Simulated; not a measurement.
## In27P26C: single-point calculation (part 1 of 2)

System: In27P26C (defect cell, 54 atoms in the cell).
Method: DFT, PBE, plane waves, PAW, spin-polarised.

The structure derives from a Materials Project entry.

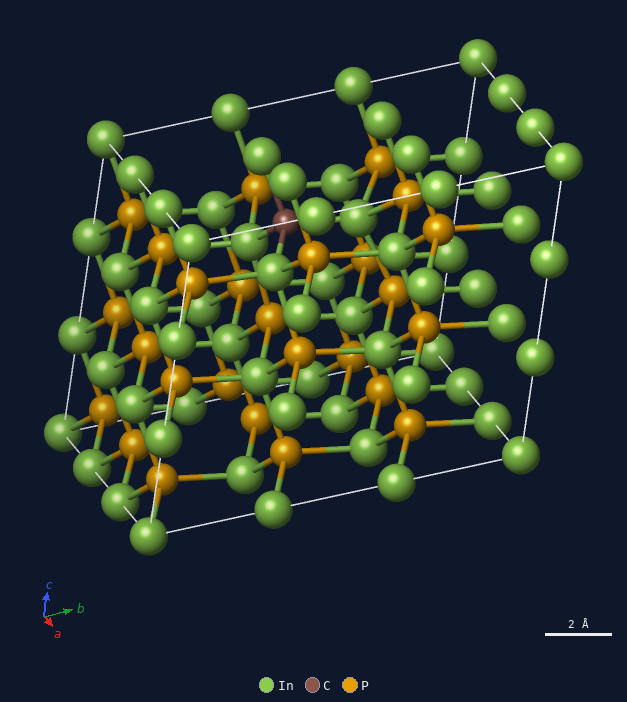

*The structure as given in the input (ball-and-stick view of the cell of the calculation, seen slightly off an axis).*

**Input**
```yaml
crystal:
  lattice:
    - [8.9396820554, 0.0, -8.9396820554]
    - [0.0, 8.9396820554, -8.9396820554]
    - [8.9396820554, 8.9396820554, 0.0]
  atoms:
    - { symbol: In, position: [0.6359307595, 0.3437739701, 0.677061692], spin: 0.2 }
    - { symbol: In, position: [0.6653883048, 0.3352951262, 0.9989733498] }
    - { symbol: In, position: [0.6653703005, 0.3352962227, 0.3341414814] }
    - { symbol: In, position: [0.6653663778, 0.0008479494, 0.6685863324] }
    - { symbol: In, position: [0.6653938555, 0.0008219711, -0.0010392231] }
    - { symbol: In, position: [0.6669560299, 7.70309e-05, 0.333357945] }
    - { symbol: In, position: [0.6653827357, 0.6656738661, 0.6685836929] }
    - { symbol: In, position: [0.6665937222, 0.6668577201, 0.00014875] }
    - { symbol: In, position: [0.6653890851, 0.6656607011, 0.3341170404] }
    - { symbol: In, position: [0.3434146716, 0.3437578692, 0.6770391357], spin: 0.2 }
    - { symbol: In, position: [0.3434647898, 0.3436569684, -0.0303662915], spin: 0.2 }
    - { symbol: In, position: [0.3338837966, 0.3341977841, 0.3328490593] }
    - { symbol: In, position: [0.3338884719, -0.0004528813, 0.6674921146] }
    - { symbol: In, position: [0.3350112514, 0.0008237771, -0.0010435449] }
    - { symbol: In, position: [0.3338728366, -0.0004400651, 0.3328489371] }
    - { symbol: In, position: [0.3434653178, 0.6363219717, 0.6769506323], spin: 0.2 }
    - { symbol: In, position: [0.3350109296, 0.6656516783, -0.0010489731] }
    - { symbol: In, position: [0.335001572, 0.6656695476, 0.3341141551] }
    - { symbol: In, position: [0.9992123125, 0.3342050774, 0.6674915141] }
    - { symbol: In, position: [1.0005588642, 0.335287466, -0.001037868] }
    - { symbol: In, position: [0.9992001831, 0.3342127798, 0.332840811] }
    - { symbol: In, position: [0.9991977545, -0.000432331, 0.6674900774] }
    - { symbol: In, position: [0.999785835, 7.24613e-05, 0.0005133378] }
    - { symbol: In, position: [0.9997868789, 7.11952e-05, 0.3333629925] }
    - { symbol: In, position: [1.0005390971, 0.6656810237, 0.6685776842] }
    - { symbol: In, position: [1.0005727655, 0.6656467227, -0.0010655276] }
    - { symbol: In, position: [0.9997796204, 0.6672270155, 0.3333571469] }
    - { symbol: C, position: [0.4164589279, 0.4169166155, 0.7502017933], spin: 0.2 }
    - { symbol: P, position: [0.41538759, 0.4156524515, 0.0805047615] }
    - { symbol: P, position: [0.41535759, 0.4156735231, 0.4222173468] }
    - { symbol: P, position: [0.4153495086, 0.0889538856, 0.7489433782] }
    - { symbol: P, position: [0.4153939219, 0.0888640624, 0.080517374] }
    - { symbol: P, position: [0.4167021343, 0.0834926256, 0.4167844527] }
    - { symbol: P, position: [0.4153791556, 0.7472201163, 0.748933765] }
    - { symbol: P, position: [0.4163808407, 0.7502623516, 0.083547647] }
    - { symbol: P, position: [0.4153934401, 0.747245659, 0.4221435418] }
    - { symbol: P, position: [0.0885989417, 0.4156827941, 0.7489477456] }
    - { symbol: P, position: [0.0886329805, 0.4156413628, 0.0805223478] }
    - { symbol: P, position: [0.0832040976, 0.4169750391, 0.416784004] }
    - { symbol: P, position: [0.0832059081, 0.0834913009, 0.7502590048] }
    - { symbol: P, position: [0.0837861621, 0.0840541059, 0.0829452218] }
    - { symbol: P, position: [0.0831895349, 0.0834929418, 0.4167854706] }
    - { symbol: P, position: [0.0886391104, 0.7472408371, 0.7489178739] }
    - { symbol: P, position: [0.0837821417, 0.7496641208, 0.0829340934] }
    - { symbol: P, position: [0.0837722823, 0.7496672682, 0.4173407217] }
    - { symbol: P, position: [0.7468687117, 0.4156866353, 0.7489793454] }
    - { symbol: P, position: [0.749965555, 0.4166716352, 0.0835779827] }
    - { symbol: P, position: [0.7468642621, 0.4156674834, 0.422238649] }
    - { symbol: P, position: [0.7468377622, 0.0889579077, 0.7489654949] }
    - { symbol: P, position: [0.7493551388, 0.0840696184, 0.0829674908] }
    - { symbol: P, position: [0.7493511643, 0.0840727929, 0.4173610307] }
    - { symbol: P, position: [0.7499503662, 0.7502949132, 0.7499531449] }
    - { symbol: P, position: [0.7499683587, 0.7502672873, 0.0835530561] }
    - { symbol: P, position: [0.749343386, 0.7496884474, 0.4173535694] }
  host:
    lattice:
      - [0.0, 2.9798940185, 2.9798940185]
      - [2.9798940185, 0.0, 2.9798940185]
      - [2.9798940185, 2.9798940185, 0.0]
    atoms:
      - { symbol: In, position: [0.0, 0.0, 0.0] }
      - { symbol: P, position: [0.75, 0.75, 0.75] }
basis:
  ecutwfc: 420
  xc_grid: 2
kpoints:
  mp_grid: { grid: [2, 2, 2], shift: [0.0, 0.0, 0.0] }
hamiltonian:
  xc: pbe
scf:
  occupations: { method: gaussian, width: 0.02 }
  mixing: { preconditioner: kerker_dos }
output:
  forces: true
  eigenvalues: true
magnetization:
  spin_polarized: true
```

Command:
```bash
dft run input.yaml --threads 8 --pin off --max-ram 20480MiB --backend cpu --events-out ev --progress --plain --runs-dir out
```

**Output**
```
Warning: at least one further symmetry operation maps every atom of the structure, as the run holds it, onto an atom to within 2.98e-5 (fractional), and is not used: no operation is sought that the atoms, as the run holds them, miss by more than 2.00e-5, twice crystal.symmetry.tolerance (1.0e-5). The run uses 1 unitary operations. The run imposes no operation that its atoms and lattice do not hold. Figures that only the operations left out would make equal are not made equal, and some can differ by far more than the structure misses those operations by: interpolated phonon frequencies and what the tetrahedron methods give by atom among them (crystal.symmetry.tolerance lists what is known). If the more symmetric structure is meant (of a frozen-density pass: in the run whose state it reads), write the positions to more decimals or symmetrise them. If the atoms are displaced on purpose, the operation is rightly left out
Engine: dft, x86_64-unknown-linux-gnu
Pseudopotentials: kind: paw
Pseudopotential: In, paw, valence charge 13, recommended cutoff 420 eV (normal), In.paw
Pseudopotential: C, paw, valence charge 4, recommended cutoff 420 eV (normal), C.paw
Pseudopotential: P, paw, valence charge 5, recommended cutoff 420 eV (normal), P.paw
Functional definition: PBE
  parameter kappa = 0.804
  parameter beta = 0.06672455060314922
  exchange = pbe_x(kappa = kappa, mu = beta*pi^2/3)
  correlation = pbe_c(beta = beta)
Crystal: 54 atoms, lattice volume = 1428.882 Å³
Basis set: ecut = 420 eV, 27941 PW (Γ), exchange–correlation on 180×180×180 points (8 copies of the dense FFT grid, shifted against one another)
Bands: 297, of which v1, the nominal top of the filled ones, is band 243 counted from 1 (242 counted from 0)
Symmetry: 1 space group operations
Space group: P1 (ITA 1), of the structure as read, at distance tolerance 1.1e-4 Å
Magnetic group: BNS 1.1 (UNI 1), of the structure as read, at distance tolerance 1.1e-4 Å
k-points: 8
Non-local potential: In, projectors of the file, l = 0: 2, l = 1: 2, l = 2: 2, l = 3: 2
Non-local potential: C, projectors of the file, l = 0: 2, l = 1: 2, l = 2: 1
Non-local potential: P, projectors of the file, l = 0: 2, l = 1: 2, l = 2: 2
PAW form: soft (Blöchl's): semilocal exchange-correlation on the pseudo side does not see the compensation charge
PAW one-centre angular grid: In, 590 points (default); XC on 64 Gauss nodes
PAW one-centre angular grid: C, 110 points (default); XC on 64 Gauss nodes
PAW one-centre angular grid: P, 110 points (default); XC on 64 Gauss nodes
Initial density: superposition of atomic densities (chi_scale 0.1, normalization cell, long waves kept (reshape's long-wave potential 0.13 eV rms))
Starting moments: Σ|m| = 1 μB on 5 of 54 sites
Initial wavefunctions: pseudopotential atomic-orbital guess
Functional: x = pbe(κ = 0.804, μ = 0.2195149727645171), c = pbe(β = 0.06672455060314922)
spin=Collinear: DOS-adaptive Kerker preconditioning applied to the charge; magnetization (m = ρ↑ − ρ↓) channel mixes plain (no charge-response kernel on spin).
SCF iter   1: F=—  HF=-171060.302225 eV  |F-HF|=—  |Δ(HF+E_count)|=         —  Δρ=1.98e-2 (↑1.98e-2 ↓1.97e-2)  dr2=3.89e1  dr2_m=9.63e-2  M=0.239 μB ∫|m|=0.263 μB  β_m=0.30  ethr=3.10e-3  ⟨swp⟩=7.2  Hψ=18984  notcnv=0  defer=86
SCF iter   2: F=—  HF=-171053.027904 eV  |F-HF|=—  |Δ(HF+E_count)|=    7.27e0  Δρ=1.32e-2 (↑1.32e-2 ↓1.31e-2)  dr2=1.51e1  dr2_m=4.73e-2  M=0.245 μB ∫|m|=0.260 μB  β_m=0.30  ethr=3.10e-3  ⟨swp⟩=2.1  Hψ=6885  notcnv=0  defer=766
SCF iter   3: F=—  HF=-171049.563470 eV  |F-HF|=—  |Δ(HF+E_count)|=    3.46e0  Δρ=5.53e-3 (↑5.38e-3 ↓5.53e-3)  dr2=1.43e0  dr2_m=2.48e-2  M=0.221 μB ∫|m|=0.238 μB  β_m=0.30  ethr=3.10e-3  ⟨swp⟩=5.2  Hψ=5918  notcnv=0  defer=766
SCF iter   4: F=—  HF=-171049.555230 eV  |F-HF|=—  |Δ(HF+E_count)|=   8.24e-3  Δρ=2.77e-3 (↑2.57e-3 ↓2.77e-3)  dr2=3.85e-1  dr2_m=1.31e-2  M=0.184 μB ∫|m|=0.204 μB  β_m=0.30  ethr=2.95e-4  ⟨swp⟩=3.2  Hψ=6412  notcnv=0  defer=766
SCF iter   5: F=—  HF=-171049.600480 eV  |F-HF|=—  |Δ(HF+E_count)|=   4.53e-2  Δρ=1.20e-3 (↑1.20e-3 ↓1.08e-3)  dr2=4.23e-2  dr2_m=6.85e-3  M=0.160 μB ∫|m|=0.181 μB  β_m=0.30  ethr=7.93e-5  ⟨swp⟩=4.4  Hψ=8711  notcnv=0  defer=766
SCF iter   6: F=—  HF=-171049.615553 eV  |F-HF|=—  |Δ(HF+E_count)|=   1.51e-2  Δρ=8.42e-4 (↑8.42e-4 ↓7.22e-4)  dr2=2.04e-2  dr2_m=3.59e-3  M=0.145 μB ∫|m|=0.165 μB  β_m=0.30  ethr=8.73e-6  ⟨swp⟩=2.0  Hψ=5351  notcnv=0  defer=766
SCF iter   7: F=—  HF=-171049.632645 eV  |F-HF|=—  |Δ(HF+E_count)|=   1.71e-2  Δρ=4.53e-4 (↑4.14e-4 ↓4.53e-4)  dr2=3.17e-3  dr2_m=1.94e-3  M=0.128 μB ∫|m|=0.148 μB  β_m=0.30  ethr=4.20e-6  ⟨swp⟩=3.5  Hψ=7980  notcnv=0  defer=766
Mixer restart at iter 7: flushing history
spin-set hold released at iteration 7 (site moments contracting): the magnetisation degrees of freedom join the quasi-Newton model from the next iteration; the mixer history was flushed
SCF iter   8: F=—  HF=-171049.633399 eV  |F-HF|=—  |Δ(HF+E_count)|=   7.54e-4  Δρ=3.32e-4 (↑3.09e-4 ↓3.32e-4)  dr2=1.97e-3  dr2_m=1.06e-3  M=0.115 μB ∫|m|=0.133 μB  β_m=0.65  ethr=6.54e-7  ⟨swp⟩=1.9  Hψ=4208  notcnv=0  defer=766
SCF iter   9: F=—  HF=-171049.635138 eV  |F-HF|=—  |Δ(HF+E_count)|=   1.74e-3  Δρ=6.37e-5 (↑5.91e-5 ↓6.37e-5)  dr2=2.31e-4  dr2_m=3.63e-5  M=0.061 μB ∫|m|=0.074 μB  β_m=0.82  ethr=4.07e-7  ⟨swp⟩=2.2  Hψ=7378  notcnv=0  defer=766
SCF iter  10: F=—  HF=-171049.635342 eV  |F-HF|=—  |Δ(HF+E_count)|=   2.04e-4  Δρ=2.48e-5 (↑2.48e-5 ↓2.20e-5)  dr2=5.69e-5  dr2_m=4.93e-6  M=0.029 μB ∫|m|=0.036 μB  β_m=0.91  ethr=4.76e-8  ⟨swp⟩=2.8  Hψ=6901  notcnv=0  defer=766
SCF iter  11: F=—  HF=-171049.635914 eV  |F-HF|=—  |Δ(HF+E_count)|=   5.71e-4  Δρ=1.37e-5 (↑1.37e-5 ↓1.35e-5)  dr2=1.54e-5  dr2_m=5.44e-7  M=0.011 μB ∫|m|=0.014 μB  β_m=0.82  ethr=1.17e-8  ⟨swp⟩=2.4  Hψ=7212  notcnv=0  defer=766
SCF iter  12: F=—  HF=-171049.635912 eV  |F-HF|=—  |Δ(HF+E_count)|=   1.19e-6  Δρ=6.81e-6 (↑5.74e-6 ↓6.81e-6)  dr2=4.07e-6  dr2_m=2.11e-7  M=0.006 μB ∫|m|=0.007 μB  β_m=0.83  ethr=3.18e-9  ⟨swp⟩=2.7  Hψ=7828  notcnv=0  defer=766
SCF iter  13: F=—  HF=-171049.635913 eV  |F-HF|=—  |Δ(HF+E_count)|=   8.39e-7  Δρ=2.49e-6 (↑2.20e-6 ↓2.49e-6)  dr2=5.43e-7  dr2_m=4.49e-8  M=0.003 μB ∫|m|=0.004 μB  β_m=0.91  ethr=8.39e-10  ⟨swp⟩=2.3  Hψ=5607  notcnv=0  defer=766
SCF iter  14: F=—  HF=-171049.635914 eV  |F-HF|=—  |Δ(HF+E_count)|=   4.05e-7  Δρ=6.66e-7 (↑6.66e-7 ↓4.57e-7)  dr2=4.82e-8  dr2_m=1.49e-9  M=0.001 μB ∫|m|=0.001 μB  β_m=0.96  ethr=2.06e-11  ⟨swp⟩=12.5  Hψ=26438  notcnv=0
SCF iter  15: F=-171049.635914 eV  HF=-171049.635914 eV  |F-HF|=6.40e-10  |Δ(HF+E_count)|=   2.38e-8  Δρ=1.65e-7 (↑1.26e-7 ↓1.65e-7)  dr2=2.05e-9  dr2_m=1.39e-10  M=-0.000 μB ∫|m|=0.000 μB  ethr=9.93e-12  ⟨swp⟩=3.0  Hψ=10110  notcnv=0
SCF 1 converged in 15 iterations: F = -171049.635914 eV  dr2 = 2.05e-9
  greatest PAW one-centre occupation: 0.982 electrons in one spin orbital (limit 2), on the In atom at site 0 (counted from 0), in its partial waves of l = 2
```

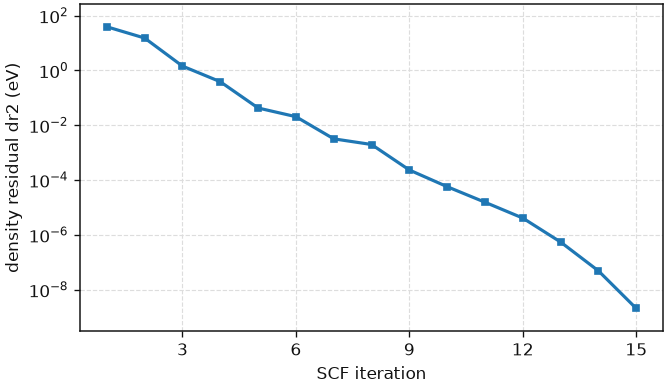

*Convergence of the self-consistent field: density residual dr2 against the SCF iteration.*

The residual falls at every step.

```
WARN: the starting moments were not kept: the SCF closed with an absolute magnetisation of 5.4e-5 μB, where they sum to 1 μB in size (5 sites). That is at most 0.1 of that sum. Measured as dr2_m measures the in/out step, that magnetisation stands 5.3e-11 eV from none, at or under the dr2_threshold of 1.0e-7 eV: it is no larger than a step whose dr2_m would equal this threshold. The system may hold no moment; this SCF shows only that its start led to no more than that. To try another start: raise the starting moments (crystal.atoms[].spin, magnetization.per_species, magnetization.initial_magnetization, or on a non-collinear deck that types none of these the spinor_matrix: blocks that start its atoms; where the total moment is fixed, keep their sum and leave initial_magnetization as it is; typed ones take the place of any that the run laid by itself, positive ones on a crystal's lanthanoids without a Hubbard term where scf.initial_density.shell_occupations: [] is typed) or, if the notice of its spin-set hold's release reads "site moments contracting" or "site moments show no strong build", lengthen the hold (scf.mixing.spin_hold: { on: { confirm: 4 } }). Each may lead to a state that holds a moment. A second SCF, from the converged charge density, with the starting moments and any scf.initial_density.shell_occupations laid on it anew, would have followed, and was not run: the deck does not ask for one (magnetization.retry_lost_moments is false, the default). To let it run, set magnetization.retry_lost_moments: true and run the deck again, where that key's refused combinations let it; where memory then withholds it, that run's warning says so.
SCF converged after 15 iterations
Magnetization: -0.0000 μB (242.5000 up, 242.5000 down)
Absolute magnetization: 0.0001 μB (∫|ρ↑−ρ↓|, with the PAW one-centre terms)
Spin contamination: 0.0000 ħ² per cell (⟨S²⟩ above its minimum at these occupations)
Per-site moments (μB) at R_I (Å): [(-1.4808734690540017e-7, 0.934532022763656), (9.817900719711196e-8, 1.0647219959339738), (9.593603906669846e-8, 1.0645863271576363), (9.649036068788667e-8, 1.0645793178112992), (9.699557842156746e-8, 1.0647282600172507), (4.5568745225502396e-8, 1.0656049796866782), (9.748027192132874e-8, 1.0646918653052229), (1.4920238364019756e-7, 1.0653162460459173), (9.623378107336815e-8, 1.0647185565551167), (-1.450495352532266e-7, 0.9340799895982482), (-1.4642022383765616e-7, 0.9343623130855215), (-9.17662507190301e-10, 1.0674239464185202), (-4.478517692024071e-10, 1.0674363144619572), (9.708286211571279e-8, 1.064672379169405), (-2.0252596461175252e-9, 1.0674387675339956), (-1.4602950644837258e-7, 0.9342492015558462), (9.805349012162017e-8, 1.0647398480755306), (9.63269524956778e-8, 1.0647284731470683), (-2.953584561071735e-9, 1.0675426217749442), (9.442620797591588e-8, 1.0646940630122612), (-4.009495886954068e-9, 1.0675506604647709), (-3.82270671642348e-9, 1.0675136760288741), (4.45105735059468e-8, 1.0656068415072415), (4.3238161044694807e-8, 1.0655751104402487), (9.417570965521656e-8, 1.0647349789768583), (9.458270463869185e-8, 1.064765403412833), (4.343507015681281e-8, 1.0655968094873431), (6.8103507606927045e-6, 0.9340799895982482), (-1.0569433716616239e-6, 1.0647398480755306), (-1.0409059311943503e-6, 1.0647294694299894), (-1.0514149540293948e-6, 1.0648042055145914), (-1.0482765536687539e-6, 1.064672379169405), (-1.2329550672119705e-7, 1.0656049796866782), (-1.0581758704595688e-6, 1.0647618933802354), (-1.3273812998160627e-6, 1.0654303373387042), (-1.038461596857986e-6, 1.0647210635203108), (-1.016132830060231e-6, 1.0647349789768583), (-1.0138066485797476e-6, 1.0646940630122612), (-9.423941486325728e-8, 1.0655968094873431), (-1.075114597081822e-7, 1.0656068415072415), (-5.761264266180418e-7, 1.0662964388480654), (-8.92247988090958e-8, 1.0655751104402487), (-1.0152960519932239e-6, 1.0647463494031724), (-5.80191700151907e-7, 1.066273139340783), (-5.707985787307001e-7, 1.0662539194256173), (-1.0443214508559596e-6, 1.0646918653052229), (-1.3045895192178215e-6, 1.0653162460459173), (-1.025660938075775e-6, 1.0645863271576363), (-1.037911194872678e-6, 1.0645793178112992), (-5.890223803805457e-7, 1.0661972955915753), (-5.813454671070756e-7, 1.0662124227544914), (-1.310790043137984e-6, 1.0653567932324592), (-1.3022875782677486e-6, 1.0653265644908736), (-5.837629537370786e-7, 1.0661895580599698)]
Free energy (F): -171049.635914 eV
Harris-Foulkes:  -171049.635914 eV  (|F-HF|=6.40e-10)
Internal energy: -171049.630069 eV  (E = F + TS)
E sigma→0 (E₀):  -171049.632991 eV
Entropy (-TS):   -0.005845 eV (-0.108 meV/atom)
Fermi energy:    6.078135 eV
--- Per-component energies (eV) ---
  E_band       = -1686.270712
  E_kinetic    = 8431.494845
  E_local      = -38770.341218  (includes V_loc(G=0)·N_el)
  E_nonlocal   = 10826.223606
  E_hartree    = 15269.518312
  E_xc         = -7431.434664
  E_vxc        = -4284.020978  (∫ρ·V_xc dr)
  E_paw        = -127107.281552  (= ΣΔE_a)
  E_vpaw       = -8428.666151  (= ΣTr[D̂ρ^β])
  E_aug_tail   = 0.000766  (compensation charges beyond the density's cutoff)
  E_ewald      = -32267.810163
  E_smearing   = -0.005845  (= −TS)
  E_closure    = -0.000000  (closes the sum)
  Σ components = -171049.635914   (vs F -171049.635914, Δ=0.00e0)
```

Run time: the run behind this (54 atoms in its input) took 74 s of wall time on 8 threads of Intel Xeon Platinum 8488C (Sapphire Rapids), with a peak memory of 16 GiB. The machine was shared with other jobs. The program was a development build.
